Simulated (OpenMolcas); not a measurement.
**Multiconfigurational calculation for V²⁺**

System: V²⁺, among 6 point charges of −1.5 e at 1.68 Å, trigonal prism (D3h), axial distortion 1.09, whose field is part of the energies.
Method: state-averaged CASSCF, active space 3 electrons in the shell 3d, basis ANO-RCC-VDZP, DKH2 scalar Hamiltonian, spin-orbit coupling by RASSI with atomic mean-field integrals (OpenMolcas).

### Input file
```
&GATEWAY
Coord
1

V 0.0 0.0 0.0
Basis=ANO-RCC-VDZP
Group=NoSym
NoMove
AngMom=0.0 0.0 0.0
AMFI
XField
6 Angstrom 0
1.350811 0.000000 0.998854 -1.500000
-0.675405 1.169836 0.998854 -1.500000
-0.675405 -1.169836 0.998854 -1.500000
1.350811 0.000000 -0.998854 -1.500000
-0.675405 1.169836 -0.998854 -1.500000
-0.675405 -1.169836 -0.998854 -1.500000
&SEWARD
&RASSCF
FileOrb=start.orb
Symmetry=1
Spin=4
nActEl=3 0 0
Inactive=9
Ras2=5
CIRoot=10 10 1
SDav=10
CIMx=300
Iter=120 100
PrWF=0.3
OrbListing=Nothing
MaxOrb=0
SupSym
1
10 10 11 12 13 14 23 24 25 26 27
>>> COPY $Project.JobIph JOB001
&RASSCF
FileOrb=start.orb
Symmetry=1
Spin=2
nActEl=3 0 0
Inactive=9
Ras2=5
CIRoot=40 40 1
SDav=40
CIMx=300
Iter=120 100
PrWF=0.3
OrbListing=Nothing
MaxOrb=0
SupSym
1
10 10 11 12 13 14 23 24 25 26 27
>>> COPY $Project.JobIph JOB002
&RASSI
NrOfJobIphs=2 10 40
1 2 3 4 5 6 7 8 9 10
1 2 3 4 5 6 7 8 9 10 11 12 13 14 15 16 17 18 19 20 21 22 23 24 25 26 27
28 29 30 31 32 33 34 35 36 37 38 39 40
IphNames
JOB001
JOB002
EJob
SpinOrbit
DIPRint=1.0
SOCoupling=1000.0
Subsets=2
Property=9
'ANGMOM' 1 'ANGMOM' 2 'ANGMOM' 3 'MLTPL  1' 1 'MLTPL  1' 2 'MLTPL  1' 3
'AMFI' 1 'AMFI' 2 'AMFI' 3
SOProperty=3
'ANGMOM' 1 'ANGMOM' 2 'ANGMOM' 3
```

The file start.orb holds starting orbitals from an earlier step. A driver script formed the levels outside the program, from RASSI's spin-orbit matrix and the active-space energies, averaged over the components of each term or state.

Launched with:
```bash
OMP_NUM_THREADS=1 MOLCAS_MEM=1689 MOLCAS_PROJECT=a pymolcas a.inp > a.log  # once for each step of the input, in one work folder
```

### Log (extracts)
```
--- SEWARD ---
Basis set label: V.ANO-RCC...5S4P2D1F.

      Electronic valence basis set:
      ------------------
      Associated Effective Charge  23.000000 au
      Associated Actual Charge     23.000000 au
      Nuclear Model: Point charge

      Shell  nPrim  nBasis  Cartesian Spherical Contaminant
         s      21       5        X
         p      15       4        X
         d      10       2                 X
         f       6       1                 X
                  Relativistic Douglas-Kroll-Hess integrals:
                    - DKH order of Hamiltonian: 2
                    - DKH order of Properties : 0
                  Atomic mean-field integrals
--- RASSCF ---
Wave function specifications:
      -----------------------------

      Number of closed shell electrons          18
      Number of electrons in active shells       3
      Max number of holes in RAS1 space          0
      Max nr of electrons in RAS3 space          0
      Number of inactive orbitals                9
      Number of active orbitals                  5
      Number of secondary orbitals              20
      Spin quantum number                      1.5
      State symmetry                             1
Orbital specifications:
      -----------------------

      Symmetry species                           1
                                                 a
      Frozen orbitals                            0
      Inactive orbitals                          9
      Active orbitals                            5
      RAS1 orbitals                              0
      RAS2 orbitals                              5
      RAS3 orbitals                              0
      Secondary orbitals                        20
      Deleted orbitals                           0
      Number of basis functions                 34
      Number of CSFs                            10
      Number of root(s) required                10
      Iter CI   SX   CI       RASSCF       Energy    max ROT     max BLB   max BLB  Level Ln srch  Step   QN
          iter iter root      energy       change     param      element    value   shift minimum  type update
 Nr of preliminary CI iterations:   1
        1   1    6    0  -953.08629402    0.00E+00  -1.33E-01*   9  22 1 -1.31E-01*  0.08   0.00    SX    NO
        2   1    7    0  -953.09977424   -1.35E-02* -9.47E-02    7  20 1  7.97E-02*  0.16   0.00    SX    NO
        3   1    6    0  -953.10358020   -3.81E-03* -4.98E-02    9  22 1 -5.90E-02*  0.07   0.00    SX    NO
        4   1    6    0  -953.10490340   -1.32E-03*  4.17E-02    7  20 1  4.35E-02*  0.12   0.00    SX    NO
        5   1    6    0  -953.10576276   -8.59E-04*  1.67E-02    9  22 1 -3.37E-02*  0.08   0.57    LS   YES
        6   1    5    0  -953.10692063   -1.16E-03* -1.41E-03    9  22 1 -2.76E-03*  0.10   1.07    QN   YES
        7   1    4    0  -953.10692721   -6.58E-06* -3.61E-04    9  22 1 -1.48E-04*  0.10   1.04    QN   YES
        8   1    4    0  -953.10692729   -7.53E-08*  1.21E-04   12  25 1 -3.20E-05   0.10   1.27    QN   YES
        9   1    3    0  -953.10692729   -4.51E-09   1.53E-06    8  21 1  1.28E-06   0.10   1.01    QN   YES
      Convergence after  9 iterations
       10   1    3    0  -953.10692729   -4.21E-12   1.53E-06    7  17 1  9.72E-08   0.10   1.01    QN   YES
      Natural orbitals and occupation numbers for root  1
      sym 1:   0.941208   0.058792   1.000000   0.058792   0.941208
      Natural orbitals and occupation numbers for root  2
      sym 1:   0.500005   0.499995   1.000000   0.500005   0.499995
      Natural orbitals and occupation numbers for root  3
      sym 1:   0.499996   0.499996   1.000000   0.500004   0.500004
::    RASSCF root number  1 Total energy:   -953.16171927
::    RASSCF root number  2 Total energy:   -953.14001558
::    RASSCF root number  3 Total energy:   -953.14001558
::    RASSCF root number  4 Total energy:   -953.13320984
::    RASSCF root number  5 Total energy:   -953.13320982
::    RASSCF root number  6 Total energy:   -953.08687713
::    RASSCF root number  7 Total energy:   -953.08687713
::    RASSCF root number  8 Total energy:   -953.06621146
::    RASSCF root number  9 Total energy:   -953.06621139
::    RASSCF root number 10 Total energy:   -953.05492573
--- RASSCF ---
Wave function specifications:
      -----------------------------

      Number of closed shell electrons          18
      Number of electrons in active shells       3
      Max number of holes in RAS1 space          0
      Max nr of electrons in RAS3 space          0
      Number of inactive orbitals                9
      Number of active orbitals                  5
      Number of secondary orbitals              20
      Spin quantum number                      0.5
      State symmetry                             1
Orbital specifications:
      -----------------------

      Symmetry species                           1
                                                 a
      Frozen orbitals                            0
      Inactive orbitals                          9
      Active orbitals                            5
      RAS1 orbitals                              0
      RAS2 orbitals                              5
      RAS3 orbitals                              0
      Secondary orbitals                        20
      Deleted orbitals                           0
      Number of basis functions                 34
      Number of CSFs                            40
      Number of root(s) required                40
      Iter CI   SX   CI       RASSCF       Energy    max ROT     max BLB   max BLB  Level Ln srch  Step   QN
          iter iter root      energy       change     param      element    value   shift minimum  type update
 Nr of preliminary CI iterations:   1
        1   1    4    0  -953.01817155    0.00E+00  -3.38E-02   13  26 1 -1.18E-02*  0.08   0.00    SX    NO
        2   1    6    0  -953.01903704   -8.65E-04* -2.32E-02    7  20 1 -2.73E-02*  0.06   0.00    SX    NO
        3   1    6    0  -953.01919394   -1.57E-04* -2.13E-02    9  22 1  1.83E-02*  0.08   0.00    SX    NO
        4   1    6    0  -953.01930259   -1.09E-04*  1.81E-02    7  20 1 -1.69E-02*  0.06   0.00    SX    NO
        5   1    6    0  -953.01937590   -7.33E-05*  8.17E-03    7  20 1  1.44E-02*  0.07   0.53    LS   YES
        6   1    5    0  -953.01961023   -2.34E-04* -3.22E-04    9  22 1  3.39E-04*  0.07   1.03    QN   YES
        7   1    3    0  -953.01961050   -2.76E-07* -1.19E-05    7  20 1 -3.03E-05   0.07   1.01    QN   YES
        8   1    3    0  -953.01961050   -1.13E-09  -2.36E-06    7  20 1 -6.91E-06   0.07   1.25    QN   YES
      Convergence after  8 iterations
        9   1    3    0  -953.01961050   -4.77E-11  -2.36E-06    7  17 1  7.31E-08   0.07   1.25    QN   YES
      Natural orbitals and occupation numbers for root  1
      sym 1:   0.019150   0.019150   1.878789   0.092662   0.990249
      Natural orbitals and occupation numbers for root  2
      sym 1:   0.019150   0.019150   1.878789   0.990249   0.092662
      Natural orbitals and occupation numbers for root  3
      sym 1:   0.013214   0.013214   0.986786   0.993393   0.993393
::    RASSCF root number  1 Total energy:   -953.11327410
::    RASSCF root number  2 Total energy:   -953.11327410
::    RASSCF root number  3 Total energy:   -953.09753844
::    RASSCF root number  4 Total energy:   -953.09753844
::    RASSCF root number  5 Total energy:   -953.08719534
::    RASSCF root number  6 Total energy:   -953.07819433
::    RASSCF root number  7 Total energy:   -953.07783937
::    RASSCF root number  8 Total energy:   -953.07783937
::    RASSCF root number  9 Total energy:   -953.07528932
::    RASSCF root number 10 Total energy:   -953.07528930
::    RASSCF root number 11 Total energy:   -953.06480422
::    RASSCF root number 12 Total energy:   -953.06480421
::    RASSCF root number 13 Total energy:   -953.05376722
::    RASSCF root number 14 Total energy:   -953.05376722
::    RASSCF root number 15 Total energy:   -953.04405567
::    RASSCF root number 16 Total energy:   -953.04405562
::    RASSCF root number 17 Total energy:   -953.04099736
::    RASSCF root number 18 Total energy:   -953.04099736
::    RASSCF root number 19 Total energy:   -953.03061019
::    RASSCF root number 20 Total energy:   -953.03061019
::    RASSCF root number 21 Total energy:   -953.01541813
::    RASSCF root number 22 Total energy:   -953.01304213
::    RASSCF root number 23 Total energy:   -953.01304213
::    RASSCF root number 24 Total energy:   -953.01253091
::    RASSCF root number 25 Total energy:   -953.00808238
::    RASSCF root number 26 Total energy:   -953.00808238
::    RASSCF root number 27 Total energy:   -953.00802526
::    RASSCF root number 28 Total energy:   -953.00802519
::    RASSCF root number 29 Total energy:   -952.98971957
::    RASSCF root number 30 Total energy:   -952.98971957
--- RASSI ---
SPIN-FREE ENERGIES:
  (Shifted by EMIN (a.u.) =       -953.1617192712)

 SF State       Relative EMIN(au)   Rel lowest level(eV)    D:o, cm**(-1)      L_eff

     1             0.0000000000        0.0000000000              0.0000         2.9
     2             0.0217036884        0.5905874494           4763.4090         3.0
     3             0.0217036884        0.5905874494           4763.4090         3.0
     4             0.0285094322        0.7757811707           6257.0971         2.9
     5             0.0285094533        0.7757817452           6257.1018         2.9
    11             0.0484451701        1.3182602344          10632.4858         3.8
    12             0.0484451707        1.3182602513          10632.4860         3.8
    13             0.0641808351        1.7464494939          14086.0651         4.5
    14             0.0641808351        1.7464494939          14086.0651         4.5
    15             0.0745239319        2.0278994968          16356.1125         3.2
     6             0.0748421405        2.0365583939          16425.9512         3.0
     7             0.0748421444        2.0365584993          16425.9521         3.0
    16             0.0835249461        2.2728295700          18331.6068         2.8
    17             0.0838798999        2.2824883533          18409.5101         4.0
    18             0.0838798999        2.2824883533          18409.5101         4.0
    19             0.0864299511        2.3518787822          18969.1817         4.3
    20             0.0864299758        2.3518794548          18969.1871         4.3
     8             0.0955078159        2.5989000677          20961.5427         1.1
     9             0.0955078824        2.5989018778          20961.5573         1.1
    21             0.0969150536        2.6371929567          21270.3957         2.8
    22             0.0969150620        2.6371931850          21270.3975         2.8
    10             0.1067935440        2.9060003732          23438.4737         1.1
    23             0.1079520549        2.9375250624          23692.7375         4.9
    24             0.1079520549        2.9375250624          23692.7375         4.9
    25             0.1176636057        3.2017898217          25824.1765         2.0
    26             0.1176636471        3.2017909494          25824.1856         2.0
    27             0.1207219062        3.2850104187          26495.3959         5.0
    28             0.1207219062        3.2850104187          26495.3959         5.0
    29             0.1311090815        3.5676598569          28775.1173         4.5
    30             0.1311090849        3.5676599493          28775.1181         4.5
    31             0.1463011452        3.9810569709          32109.3899         4.3
    32             0.1486771381        4.0457110316          32630.8601         4.5
    33             0.1486771381        4.0457110316          32630.8601         4.5
    34             0.1491883606        4.0596221028          32743.0604         3.0
    35             0.1536368863        4.1806726549          33719.3990         2.7
    36             0.1536368879        4.1806726985          33719.3993         2.7
    37             0.1536940084        4.1822270258          33731.9358         3.7
    38             0.1536940850        4.1822291119          33731.9527         3.7
    39             0.1719996968        4.6803501827          37749.5700         3.0
    40             0.1719996968        4.6803501827          37749.5700         3.0
Eigenvalues of complex Hamiltonian:
   -----------------------------------
  (Shifted by EMIN (a.u.) =       -953.1617192712)

 SO State       Relative EMIN(au)   Rel lowest level(eV)    D:o, cm**(-1)     J-value

     1            -0.0000648865        0.0000000000              0.0000         3.3
     2            -0.0000648865        0.0000000000              0.0000         3.3
     3            -0.0000269150        0.0010332562              8.3338         3.1
     4            -0.0000269150        0.0010332562              8.3338         3.1
     5             0.0205079048        0.5598141704           4515.2058         1.6
     6             0.0205079048        0.5598141704           4515.2058         1.6
     7             0.0212956558        0.5812499665           4688.0971         2.1
     8             0.0212956558        0.5812499665           4688.0971         2.1
     9             0.0220726379        0.6023927275           4858.6250         2.1
    10             0.0220726379        0.6023927275           4858.6250         2.1
    11             0.0228387120        0.6232386662           5026.7588         1.7
    12             0.0228387120        0.6232386662           5026.7588         1.7
    13             0.0281773710        0.7685109786           6198.4591         3.1
    14             0.0281773710        0.7685109786           6198.4591         3.1
    15             0.0283940433        0.7744069302           6246.0131         3.3
    16             0.0283940433        0.7744069302           6246.0131         3.3
    17             0.0285999452        0.7800098074           6291.2034         3.3
    18             0.0285999452        0.7800098074           6291.2034         3.3
    19             0.0288024209        0.7855194511           6335.6416         3.0
    20             0.0288024209        0.7855194511           6335.6416         3.0
    21             0.0478215658        1.3030567483          10509.8615         3.4
    22             0.0478215658        1.3030567483          10509.8615         3.4
    23             0.0491124865        1.3381844922          10793.1858         3.4
    24             0.0491124865        1.3381844922          10793.1858         3.4
    25             0.0641372921        1.7470302787          14090.7495         2.5
    26             0.0641372921        1.7470302787          14090.7495         2.5
    27             0.0641923286        1.7485279001          14102.8286         2.6
    28             0.0641923286        1.7485279001          14102.8286         2.6
    29             0.0740858211        2.0177435450          16274.1992         2.6
    30             0.0740858211        2.0177435450          16274.1992         2.6
    31             0.0744581900        2.0278762189          16355.9247         3.2
    32             0.0744581900        2.0278762189          16355.9247         3.2
    33             0.0745948833        2.0315958336          16385.9255         2.9
    34             0.0745948833        2.0315958336          16385.9255         2.9
    35             0.0750538917        2.0440860867          16486.6661         2.9
    36             0.0750538917        2.0440860867          16486.6661         2.9
    37             0.0754732661        2.0554978457          16578.7082         2.6
    38             0.0754732661        2.0554978457          16578.7082         2.6
    39             0.0833634993        2.2702020294          18310.4142         3.0
    40             0.0833634993        2.2702020294          18310.4142         3.0
    41             0.0834479950        2.2725012753          18328.9589         2.8
Weights of the five most important spin-orbit-free states for each spin-orbit state.

 SO State  Total energy (au)           Spin-free states, spin, and weights
 -------------------------------------------------------------------------------------------------------
    1        -0.000065       1 1.5  0.9982    4 1.5  0.0008    5 1.5  0.0008   15 0.5  0.0002   20 0.5  0.0000
    2        -0.000065       1 1.5  0.9982    4 1.5  0.0008    5 1.5  0.0008   15 0.5  0.0002   20 0.5  0.0000
    3        -0.000027       1 1.5  0.9993    4 1.5  0.0003    5 1.5  0.0003   20 0.5  0.0000   19 0.5  0.0000
    4        -0.000027       1 1.5  0.9993    4 1.5  0.0003    5 1.5  0.0003   20 0.5  0.0000   19 0.5  0.0000
    5         0.020508       3 1.5  0.4995    2 1.5  0.4995   12 0.5  0.0004   11 0.5  0.0004    6 1.5  0.0000
    6         0.020508       3 1.5  0.4995    2 1.5  0.4995   12 0.5  0.0004   11 0.5  0.0004    6 1.5  0.0000
    7         0.021296       3 1.5  0.4998    2 1.5  0.4998   12 0.5  0.0001   11 0.5  0.0001    6 1.5  0.0001
    8         0.021296       3 1.5  0.4998    2 1.5  0.4998   12 0.5  0.0001   11 0.5  0.0001    6 1.5  0.0001
    9         0.022073       2 1.5  0.4998    3 1.5  0.4998   13 0.5  0.0001   14 0.5  0.0001    6 1.5  0.0000
   10         0.022073       2 1.5  0.4998    3 1.5  0.4998   13 0.5  0.0001   14 0.5  0.0001    6 1.5  0.0000
   11         0.022839       2 1.5  0.4998    3 1.5  0.4998   14 0.5  0.0002   13 0.5  0.0002   32 0.5  0.0000
   12         0.022839       2 1.5  0.4998    3 1.5  0.4998   14 0.5  0.0002   13 0.5  0.0002   32 0.5  0.0000
```

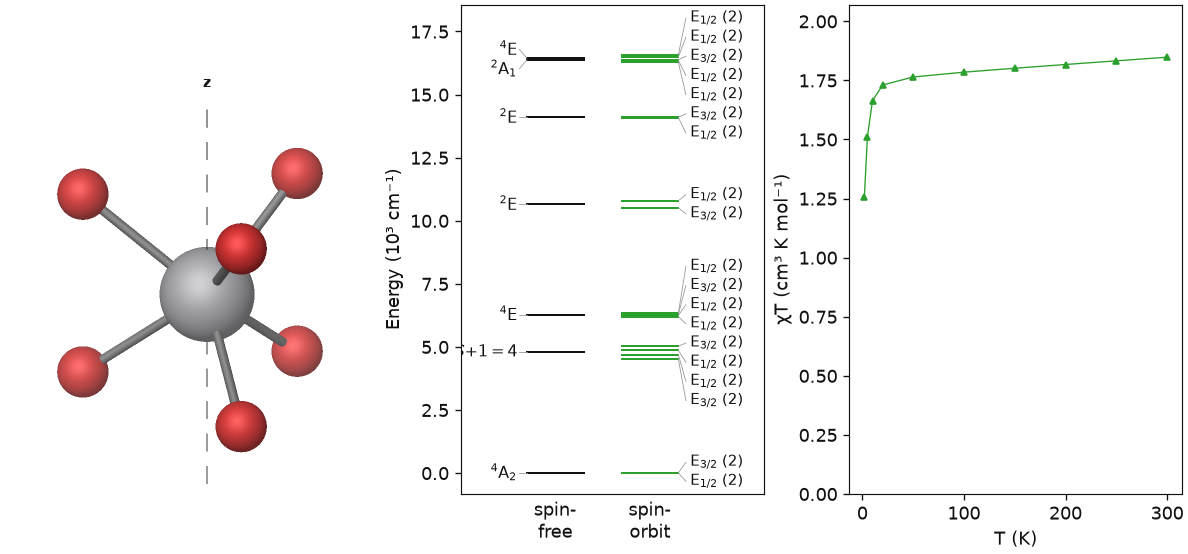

**Figure 1.** V²⁺ (3d³) among 6 point charges of −1.5 e at 1.68 Å, arranged as: trigonal prism (D3h), axial distortion 1.09, with its levels and susceptibility. Labels give the representation in O, Td, D4 or D3 as the site allows (double group for half-integer spin) where it could be assigned and, in brackets, the degeneracy; spin-free states, where drawn, share the zero of the spin-orbit levels. Powder susceptibility by Van Vleck's formula. The ground level is E₁/₂, a Kramers doublet, 100 % from states of spin multiplicity 4. Its principal g values are 2.00, 3.81 and 3.81, easy-plane. The next level lies at 8.3 cm⁻¹ (E₃/₂). The lowest spin-free state is ⁴A₂, from the free-ion F term; of the same spin there follow at 6,260 cm⁻¹ (⁴E) and 16,400 cm⁻¹ (⁴E) above it. χT is 1.26 cm³ K mol⁻¹ at 2 K and 1.85 at 300 K, an effective moment of 3.84 μB.

### Results in brief

```
                                 quantity                      value
                                  outcome                  converged
      energy of the lowest spin-free term         −953.16172 hartree
    energy of the lowest spin-orbit level         −953.16178 hartree
largest spread among components of a term                   0.0 cm⁻¹
                                 hardware  1 CPU thread, shared host
                                wall time                       11 s
```

### Remarks

Without dynamic correlation the splittings between terms come out too large, often by 20 to 50 %. Limits: point charges lack covalency, field too small at true ligand charges.
